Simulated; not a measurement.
**BH₅OSi: one molecule under many settings**

Aim: run BH₅OSi under a spread of inputs, and see what each costs and gives.

Program: an electronic-structure code, Gaussian basis. Level of theory: the settings change from run to run. These are calculated values, not measurements.

**1. The geometry**

An earlier PBE0-D4 in a triple-zeta def2 set relaxation fixed the geometry.

SMILES `OB[SiH3]`, 8 atoms, charge 0, spin multiplicity 1.

Atoms are counted from 1 here; the program's logs count them from 0.

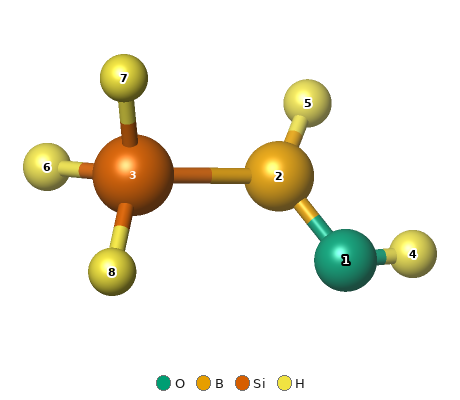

The geometry (oxygen teal, boron amber, silicon orange, hydrogen yellow); atoms are numbered from 1 in the order of the file.

Coordinates:

| atom | x (Å) | y (Å) | z (Å) |
| --- | --- | --- | --- |
| O1 | -1.3708 | 0.2013 | -1.1934 |
| B2 | -0.3172 | 0.6390 | -0.4708 |
| Si3 | 0.6744 | -0.6579 | 0.7304 |
| H4 | -1.7789 | 0.8844 | -1.7339 |
| H5 | 0.0140 | 1.7957 | -0.5558 |
| H6 | 0.6419 | -0.1622 | 2.1370 |
| H7 | 2.1087 | -0.7187 | 0.3250 |
| H8 | 0.1200 | -2.0389 | 0.7056 |

**2. B2PLYP/def2-SVPD**

This run has atoms shaken by 0.15 Å.

Contents of in.yaml:

```yaml
crystal:
  periodic: [false, false, false]
  atoms:
    - {symbol: O, position_ang: [-1.472915, -0.087011, -1.220912]}
    - {symbol: B, position_ang: [-0.495719, 0.495442, -0.517870]}
    - {symbol: Si, position_ang: [0.612700, -1.007731, 0.714283]}
    - {symbol: H, position_ang: [-1.673958, 0.839195, -1.640440]}
    - {symbol: H, position_ang: [0.272583, 1.639393, -0.609068]}
    - {symbol: H, position_ang: [0.379474, -0.338890, 2.318599]}
    - {symbol: H, position_ang: [1.974079, -0.650587, 0.312246]}
    - {symbol: H, position_ang: [0.131211, -2.161904, 0.728867]}
basis:
  gaussian: {orbitals: def2-SVPD}
hamiltonian: {xc: {name: B2PLYP}}
output: {forces: true}
```

On the command line:

```console
$ dft run in.yaml --threads 2 --pin off --events-out ev --progress --plain --max-ram 4352MiB
```

The program printed:

```text
Functional definition: B2PLYP
  name "B2PLYP"
  cite "Grimme, J. Chem. Phys. 124, 034108 (2006) doi:10.1063/1.2148954"
  cite "Becke, Phys. Rev. A 38, 3098 (1988) doi:10.1103/PhysRevA.38.3098"
  cite "Lee, Yang & Parr, Phys. Rev. B 37, 785 (1988) doi:10.1103/PhysRevB.37.785"
  parameter a = 0.53
  parameter c = 0.27
  exchange = (1 - a)*b88_x + a*exact_x
  correlation = (1 - c)*lyp_c + c*(mp2_os + mp2_ss)
1046 factors; integrals over basis functions are off by at most 1.2e-3 eV
mean field evaluation 1: about -10663.3921 eV, gradient 3.8e1 eV
mean field evaluation 2: about -10663.3912 eV, gradient 3.8e1 eV
mean field evaluation 4: about -10666.0959 eV, gradient 2.7e0 eV
mean field evaluation 8: about -10666.1159 eV, gradient 3.3e-2 eV
mean field evaluation 16: about -10666.1159 eV, gradient 8.7e-6 eV
mean field -10666.11592865 eV, -391.9725306249 hartree, gradient 8.7e-6 eV, S^2 0.000000; 0 other end points of the search recorded, 0 dependent functions left out
7 core orbitals not correlated: weight in the atoms' cores, before any rotation towards them, 1.000 or more for the frozen orbitals, at most 0.000 for the correlated occupied ones
reference -10666.11610576 eV, -391.9725371336 hartree; 9, 9 occupied and 91, 91 virtual orbitals, 1046 factors
second order -13.62312449 eV of doubles, -0.00000000 eV of singles
the calculation of the forces begins
Total energy: -10669.79434937 eV, -392.1077100932 hartree
Atom 0 at    -1.472915    -0.087011    -1.220912 Å, force    -0.975251     4.652755    -1.578266 eV/Å
Atom 1 at    -0.495719     0.495442    -0.517870 Å, force     4.840146    -1.820932     2.626462 eV/Å
Atom 2 at     0.612700    -1.007731     0.714283 Å, force     0.552004     9.997767     1.868085 eV/Å
Atom 3 at    -1.673958     0.839195    -1.640440 Å, force    -0.980552    -2.612085    -0.352612 eV/Å
Atom 4 at     0.272583     1.639393    -0.609068 Å, force    -2.333097    -1.596475    -0.259281 eV/Å
Atom 5 at     0.379474    -0.338890     2.318599 Å, force     0.544038    -1.151182    -2.242516 eV/Å
Atom 6 at     1.974079    -0.650587     0.312246 Å, force     0.648333    -0.575171     0.038462 eV/Å
Atom 7 at     0.131211    -2.161904     0.728867 Å, force    -2.295621    -6.894675    -0.100334 eV/Å
Dipole moment:    -0.179865     0.204399    -0.361812 e Å
```

Wall time 5.5 s (2 threads of Arm Neoverse V1, shared host).

Largest force 10.186 eV/Å, dipole 2.17 D.

**3. revPBE/6-31++G****

Set apart from the defaults: the search for lower states set to full.

Contents of in.yaml:

```yaml
crystal:
  periodic: [false, false, false]
  atoms:
    - {symbol: O, position_ang: [-1.370828, 0.201299, -1.193391]}
    - {symbol: B, position_ang: [-0.317214, 0.639015, -0.470807]}
    - {symbol: Si, position_ang: [0.674406, -0.657886, 0.730444]}
    - {symbol: H, position_ang: [-1.778939, 0.884435, -1.733917]}
    - {symbol: H, position_ang: [0.014047, 1.795743, -0.555767]}
    - {symbol: H, position_ang: [0.641925, -0.162223, 2.137042]}
    - {symbol: H, position_ang: [2.108697, -0.718711, 0.324967]}
    - {symbol: H, position_ang: [0.120006, -2.038872, 0.705628]}
basis:
  gaussian: {orbitals: "6-31++G**"}
hamiltonian: {xc: {name: revPBE}}
scf: {lower_state_search: full}
```

Same command.

The program printed:

```text
Functional definition: revPBE
  name "revPBE"
  cite "Zhang & Yang, Phys. Rev. Lett. 80, 890 (1998) doi:10.1103/PhysRevLett.80.890"
  cite "Perdew, Burke & Ernzerhof, Phys. Rev. Lett. 77, 3865 (1996) doi:10.1103/PhysRevLett.77.3865"
  parameter kappa = 1.245
  parameter beta = 0.06672455060314922
  exchange = pbe_x(kappa = kappa, mu = beta*pi^2/3)
  correlation = pbe_c(beta = beta)
878 factors; their error is unknown
mean field evaluation 1: about -10674.3595 eV, gradient 5.3e1 eV
mean field evaluation 2: about -10652.2750 eV, gradient 1.2e2 eV
mean field evaluation 4: about -10680.1224 eV, gradient 5.9e0 eV
mean field evaluation 8: about -10680.2258 eV, gradient 5.8e-2 eV
mean field evaluation 16: about -10674.3100 eV, gradient 5.3e1 eV
mean field -10680.18341192 eV, -392.4895010996 hartree, gradient 8.5e-5 eV, S^2 0.000000; 0 other end points of the search recorded, 0 dependent functions left out
reference -10680.18351954 eV, -392.4895050546 hartree; 16, 16 occupied and 75, 75 virtual orbitals, 878 factors
Total energy: -10680.18351954 eV, -392.4895050546 hartree
```

Run time: 1.1 s. Hardware: 2 threads of Arm Neoverse V1, shared host.

**4. wB97/aug-cc-pVDZ**

Options: unrestricted orbitals.

Edit in.yaml of step 3 so:

```diff
@@ -12,4 +12,5 @@
 basis:
-  gaussian: {orbitals: "6-31++G**"}
-hamiltonian: {xc: {name: revPBE}}
-scf: {lower_state_search: full}
+  gaussian: {orbitals: aug-cc-pVDZ}
+magnetization: {spin_polarized: true, initial_magnetization: 0}
+hamiltonian: {xc: {name: wB97}}
+output: {forces: true}
```

Same command.

The program printed:

```text
Functional definition: wB97
  name "wB97"
  cite "Chai & Head-Gordon, J. Chem. Phys. 128, 084106 (2008) doi:10.1063/1.2834918"
  cite "Becke, J. Chem. Phys. 107, 8554 (1997) doi:10.1063/1.475007"
  parameter omega = 0.4/bohr
  parameter cx1 = 1.13116
  parameter cx2 = -2.74915
  parameter cx3 = 12.0900
  parameter cx4 = -5.71642
  parameter css1 = -2.55352
  parameter css2 = 11.8926
  parameter css3 = -26.9452
  parameter css4 = 17.0927
  parameter cos1 = 3.99051
  parameter cos2 = -17.0066
  parameter cos3 = 1.07292
  parameter cos4 = 8.88211
  # The coefficients of nought are those of the uniform gas.
  exchange = spin_sum(e_x_unif_sr(omega)*poly(b97_u_x, 1, cx1, cx2, cx3, cx4)) + exact_x_lr(omega)
  correlation = spin_sum(e_c_pw_same_spin*poly(b97_u_same, 1, css1, css2, css3, css4))
      + integral(e_c_pw_opposite_spin*poly(b97_u_opposite, 1, cos1, cos2, cos3, cos4))
1025 factors; their error is unknown
567 factors; integrals over basis functions are off by at most 1.2e-5 eV
mean field evaluation 1: about -10679.0178 eV, gradient 3.0e1 eV
mean field evaluation 2: about -10678.7610 eV, gradient 3.3e1 eV
mean field evaluation 4: about -10682.4379 eV, gradient 5.9e-1 eV
mean field evaluation 8: about -10682.3911 eV, gradient 5.4e-3 eV
mean field -10682.39107975 eV, -392.5706313961 hartree, gradient 5.8e-5 eV, S^2 0.000000; 0 other end points of the search recorded, 0 dependent functions left out
the calculation of the forces begins
reference -10682.39106533 eV, -392.5706308661 hartree; 16, 16 occupied and 102, 102 virtual orbitals, 1025 factors
Total energy: -10682.39106533 eV, -392.5706308661 hartree
Atom 0 at    -1.370828     0.201299    -1.193391 Å, force    -0.563786    -0.304737    -0.363563 eV/Å
Atom 1 at    -0.317214     0.639015    -0.470807 Å, force     0.510701     0.132453     0.370852 eV/Å
Atom 2 at     0.674406    -0.657886     0.730444 Å, force    -0.027490     0.015053    -0.025937 eV/Å
Atom 3 at    -1.778939     0.884435    -1.733917 Å, force    -0.026107     0.054325    -0.037986 eV/Å
Atom 4 at     0.014047     1.795743    -0.555767 Å, force     0.030716     0.201476    -0.035288 eV/Å
Atom 5 at     0.641925    -0.162223     2.137042 Å, force    -0.011417     0.065698     0.165720 eV/Å
Atom 6 at     2.108697    -0.718711     0.324967 Å, force     0.169009    -0.002360    -0.057545 eV/Å
Atom 7 at     0.120006    -2.038872     0.705628 Å, force    -0.081625    -0.161908    -0.016253 eV/Å
Dipole moment:    -0.179304     0.302352    -0.237911 e Å
```

Run time: 8 s. Hardware: 2 threads of Arm Neoverse V1, shared host.

Largest force 0.737 eV/Å, dipole 2.04 D, ⟨S²⟩ 0.000.

**5. revPBE/def2-SVP**

Set apart from the defaults: D4 dispersion.

Edit in.yaml of step 4 so:

```diff
@@ -12,5 +12,3 @@
 basis:
-  gaussian: {orbitals: aug-cc-pVDZ}
-magnetization: {spin_polarized: true, initial_magnetization: 0}
-hamiltonian: {xc: {name: wB97}}
-output: {forces: true}
+  gaussian: {orbitals: def2-SVP}
+hamiltonian: {xc: {name: revPBE}, dispersion: d4}
```

The command is unchanged.

The program printed:

```text
Functional definition: revPBE
  name "revPBE"
  cite "Zhang & Yang, Phys. Rev. Lett. 80, 890 (1998) doi:10.1103/PhysRevLett.80.890"
  cite "Perdew, Burke & Ernzerhof, Phys. Rev. Lett. 77, 3865 (1996) doi:10.1103/PhysRevLett.77.3865"
  parameter kappa = 1.245
  parameter beta = 0.06672455060314922
  exchange = pbe_x(kappa = kappa, mu = beta*pi^2/3)
  correlation = pbe_c(beta = beta)
783 factors; their error is unknown
mean field evaluation 1: about -10671.7175 eV, gradient 4.5e1 eV
mean field evaluation 2: about -10657.4394 eV, gradient 9.6e1 eV
mean field evaluation 4: about -10675.8039 eV, gradient 3.7e0 eV
mean field evaluation 8: about -10675.8460 eV, gradient 4.1e-2 eV
mean field evaluation 16: about -10675.8009 eV, gradient 2.5e-5 eV
mean field -10675.80086566 eV, -392.3284454952 hartree, gradient 2.5e-5 eV, S^2 0.000000; 0 other end points of the search recorded, 0 dependent functions left out
reference -10675.80090695 eV, -392.3284470127 hartree; 16, 16 occupied and 55, 55 virtual orbitals, 783 factors
Total energy: -10676.14967703 eV, -392.3412640767 hartree
```

Wall time 0.75 s (2 threads of Arm Neoverse V1, shared host).

**6. BHLYP/cc-pVTZ-DK**

This run has charge +1, multiplicity 2, relativity set to scalar, high accuracy.

Edit in.yaml of step 5 so:

```diff
@@ -12,3 +12,7 @@
 basis:
-  gaussian: {orbitals: def2-SVP}
-hamiltonian: {xc: {name: revPBE}, dispersion: d4}
+  gaussian: {orbitals: cc-pVTZ-DK}
+total_charge: 1
+magnetization: {spin_polarized: true, initial_magnetization: 1}
+hamiltonian: {xc: {name: BHLYP}, pseudopotentials: {relativity: scalar}}
+accuracy: high
+output: {forces: true}
```

The command is unchanged.

The program printed:

```text
Functional definition: BHLYP
  name "BHLYP"
  cite "Becke, J. Chem. Phys. 98, 1372 (1993) doi:10.1063/1.464304"
  cite "Becke, Phys. Rev. A 38, 3098 (1988) doi:10.1103/PhysRevA.38.3098"
  cite "Lee, Yang & Parr, Phys. Rev. B 37, 785 (1988) doi:10.1103/PhysRevB.37.785"
  parameter a = 0.5
  exchange = (1 - a)*b88_x + a*exact_x
  correlation = lyp_c
2888 factors; integrals over basis functions are off by at most 3.4e-9 eV
mean field evaluation 1: about -10682.8222 eV, gradient 5.0e1 eV
mean field evaluation 2: about -10664.3567 eV, gradient 8.1e1 eV
mean field evaluation 4: about -10690.7411 eV, gradient 2.2e0 eV
mean field evaluation 8: about -10690.8759 eV, gradient 2.8e-1 eV
mean field evaluation 16: about -10690.8797 eV, gradient 4.8e-3 eV
mean field evaluation 32: about -10690.8797 eV, gradient 1.2e-7 eV
mean field -10690.87973605 eV, -392.8825837613 hartree, gradient 5.2e-8 eV, S^2 0.757130; 0 other end points of the search recorded, 0 dependent functions left out
the calculation of the forces begins
reference -10690.87976457 eV, -392.8825848094 hartree; 16, 15 occupied and 148, 149 virtual orbitals, 2888 factors
Total energy: -10690.87976457 eV, -392.8825848094 hartree
Relativity: scalar
Atom 0 at    -1.370828     0.201299    -1.193391 Å, force     3.037490     1.012484     2.160648 eV/Å
Atom 1 at    -0.317214     0.639015    -0.470807 Å, force    -4.641919     0.324689    -3.873842 eV/Å
Atom 2 at     0.674406    -0.657886     0.730444 Å, force     2.504072    -2.471681     2.788239 eV/Å
Atom 3 at    -1.778939     0.884435    -1.733917 Å, force    -0.345388    -0.215656    -0.214849 eV/Å
Atom 4 at     0.014047     1.795743    -0.555767 Å, force     0.842715    -0.139616     0.728318 eV/Å
Atom 5 at     0.641925    -0.162223     2.137042 Å, force    -0.429384     0.456219    -0.556370 eV/Å
Atom 6 at     2.108697    -0.718711     0.324967 Å, force    -0.492809     0.481098    -0.478416 eV/Å
Atom 7 at     0.120006    -2.038872     0.705628 Å, force    -0.474777     0.552463    -0.553727 eV/Å
Dipole moment:    -0.006106     0.486496    -0.153491 e Å
```

Wall time 20 s (2 threads of Arm Neoverse V1, shared host); peak memory 0.8 GiB.

Largest force 6.055 eV/Å, ⟨S²⟩ 0.757.

**7. rPW86-PBE/6-31++G****

This run has atoms shaken by 0.03 Å, rVV10 dispersion.

Contents of in.yaml:

```yaml
crystal:
  periodic: [false, false, false]
  atoms:
    - {symbol: O, position_ang: [-1.400080, 0.146085, -1.256789]}
    - {symbol: B, position_ang: [-0.306816, 0.672050, -0.441250]}
    - {symbol: Si, position_ang: [0.629346, -0.626050, 0.761783]}
    - {symbol: H, position_ang: [-1.791870, 0.910977, -1.761429]}
    - {symbol: H, position_ang: [0.025128, 1.797012, -0.546675]}
    - {symbol: H, position_ang: [0.626728, -0.149972, 2.113257]}
    - {symbol: H, position_ang: [2.134523, -0.706151, 0.341151]}
    - {symbol: H, position_ang: [0.081651, -2.021383, 0.699383]}
basis:
  gaussian: {orbitals: "6-31++G**"}
hamiltonian: {xc: {name: rPW86-PBE}, dispersion: rvv10}
output: {forces: true}
```

Same command.

The program printed:

```text
Functional definition: rPW86-PBE+rVV10
  name "rPW86-PBE+rVV10"
  cite "Murray, Lee & Langreth, J. Chem. Theory Comput. 5, 2754 (2009) doi:10.1021/ct900365q"
  cite "Perdew, Burke & Ernzerhof, Phys. Rev. Lett. 77, 3865 (1996) doi:10.1103/PhysRevLett.77.3865"
  cite "Vydrov & Van Voorhis, J. Chem. Phys. 133, 244103 (2010) doi:10.1063/1.3521275"
  cite "Sabatini, Gorni & de Gironcoli, Phys. Rev. B 87, 041108(R) (2013) doi:10.1103/PhysRevB.87.041108"
  parent "pbe"
  exchange = rpw86_x
  correlation = pbe_c + rvv10(6.3, 0.0093)
878 factors; their error is unknown
mean field evaluation 1: about -10686.9103 eV, gradient 5.5e1 eV
mean field evaluation 2: about -10654.9499 eV, gradient 1.3e2 eV
mean field evaluation 4: about -10693.0167 eV, gradient 6.9e0 eV
mean field evaluation 8: about -10693.1252 eV, gradient 2.7e-1 eV
mean field evaluation 16: about -10693.1253 eV, gradient 2.4e-5 eV
mean field -10693.12533696 eV, -392.9651080726 hartree, gradient 2.4e-5 eV, S^2 0.000000; 0 other end points of the search recorded, 0 dependent functions left out
the calculation of the forces begins
reference -10693.12551803 eV, -392.9651147269 hartree; 16, 16 occupied and 75, 75 virtual orbitals, 878 factors
Total energy: -10693.12551803 eV, -392.9651147269 hartree
Atom 0 at    -1.400080     0.146085    -1.256789 Å, force     1.544278     1.939397     1.080335 eV/Å
Atom 1 at    -0.306816     0.672050    -0.441250 Å, force    -1.906472    -1.598632    -1.447733 eV/Å
Atom 2 at     0.629346    -0.626050     0.761783 Å, force     1.040076    -0.770562    -1.295291 eV/Å
Atom 3 at    -1.791870     0.910977    -1.761429 Å, force     0.253200    -0.764477     0.259576 eV/Å
Atom 4 at     0.025128     1.797012    -0.546675 Å, force    -0.042238     0.661472    -0.121153 eV/Å
Atom 5 at     0.626728    -0.149972     2.113257 Å, force    -0.033227     0.387716     1.251008 eV/Å
Atom 6 at     2.134523    -0.706151     0.341151 Å, force    -0.844973     0.068010     0.218842 eV/Å
Atom 7 at     0.081651    -2.021383     0.699383 Å, force    -0.010644     0.077077     0.054416 eV/Å
Dipole moment:    -0.153158     0.371183    -0.152222 e Å
```

Run time: 5.5 s. Hardware: 2 threads of Arm Neoverse V1, shared host.

Largest force 2.879 eV/Å, dipole 2.06 D.

**8. wB97X-V/def2-SVPD**

This run has density fitting with cc-pVTZ-jkfit.

Contents of in.yaml:

```yaml
crystal:
  periodic: [false, false, false]
  atoms:
    - {symbol: O, position_ang: [-1.370828, 0.201299, -1.193391]}
    - {symbol: B, position_ang: [-0.317214, 0.639015, -0.470807]}
    - {symbol: Si, position_ang: [0.674406, -0.657886, 0.730444]}
    - {symbol: H, position_ang: [-1.778939, 0.884435, -1.733917]}
    - {symbol: H, position_ang: [0.014047, 1.795743, -0.555767]}
    - {symbol: H, position_ang: [0.641925, -0.162223, 2.137042]}
    - {symbol: H, position_ang: [2.108697, -0.718711, 0.324967]}
    - {symbol: H, position_ang: [0.120006, -2.038872, 0.705628]}
basis:
  gaussian: {orbitals: def2-SVPD, fitting: {mean_field: cc-pVTZ-jkfit}}
hamiltonian: {xc: {name: wB97X-V}}
output: {forces: true}
```

Launched as before.

The program printed:

```text
Functional definition: wB97X-V
  name "wB97X-V"
  cite "Mardirossian & Head-Gordon, Phys. Chem. Chem. Phys. 16, 9904 (2014) doi:10.1039/C3CP54374A"
  cite "Becke, J. Chem. Phys. 107, 8554 (1997) doi:10.1063/1.475007"
  cite "Vydrov & Van Voorhis, J. Chem. Phys. 133, 244103 (2010) doi:10.1063/1.3521275"
  parameter omega = 0.3/bohr
  parameter cx = 0.167
  parameter cx1 = 0.603
  parameter cx2 = 1.194
  parameter css0 = 0.556
  parameter css1 = -0.257
  parameter cos0 = 1.219
  parameter cos1 = -1.850
  parameter b = 6.0
  parameter c = 0.01
  exchange = spin_sum(e_x_unif_sr(omega)*poly(b97_u_x, 1 - cx, cx1, cx2)) + cx*exact_x_sr(omega) + exact_x_lr(omega)
  correlation = spin_sum(e_c_pw_same_spin*poly(b97_u_same, css0, css1))
      + integral(e_c_pw_opposite_spin*poly(b97_u_opposite, cos0, cos1)) + vv10(b, c)
429 factors; integrals over basis functions are off by at most 1.3e-1 eV
429 factors; integrals over basis functions are off by at most 7.6e-5 eV
mean field evaluation 1: about -10673.6458 eV, gradient 4.0e1 eV
mean field evaluation 2: about -10673.0650 eV, gradient 4.6e1 eV
mean field evaluation 4: about -10676.5389 eV, gradient 6.9e-1 eV
mean field evaluation 8: about -10676.5433 eV, gradient 5.6e-3 eV
mean field -10676.54325339 eV, -392.3557277412 hartree, gradient 1.1e-5 eV, S^2 0.000000; 0 other end points of the search recorded, 0 dependent functions left out
the calculation of the forces begins
reference -10676.54325118 eV, -392.3557276598 hartree; 16, 16 occupied and 91, 91 virtual orbitals, 429 factors
Total energy: -10676.54325118 eV, -392.3557276598 hartree
Atom 0 at    -1.370828     0.201299    -1.193391 Å, force    -0.236444    -0.110880    -0.156775 eV/Å
Atom 1 at    -0.317214     0.639015    -0.470807 Å, force     0.200540    -0.078485     0.183287 eV/Å
Atom 2 at     0.674406    -0.657886     0.730444 Å, force     0.031496    -0.022446     0.033435 eV/Å
Atom 3 at    -1.778939     0.884435    -1.733917 Å, force    -0.074066     0.040417    -0.072722 eV/Å
Atom 4 at     0.014047     1.795743    -0.555767 Å, force     0.033970     0.238970    -0.044118 eV/Å
Atom 5 at     0.641925    -0.162223     2.137042 Å, force    -0.002286     0.025286     0.090593 eV/Å
Atom 6 at     2.108697    -0.718711     0.324967 Å, force     0.090305    -0.009447    -0.024195 eV/Å
Atom 7 at     0.120006    -2.038872     0.705628 Å, force    -0.043514    -0.083413    -0.009504 eV/Å
Dipole moment:    -0.184498     0.305203    -0.243006 e Å
```

Run time: 4.6 s. Hardware: 2 threads of Arm Neoverse V1, shared host.

Largest force 0.305 eV/Å, dipole 2.07 D.

(Part 1 of 2 ends here.)
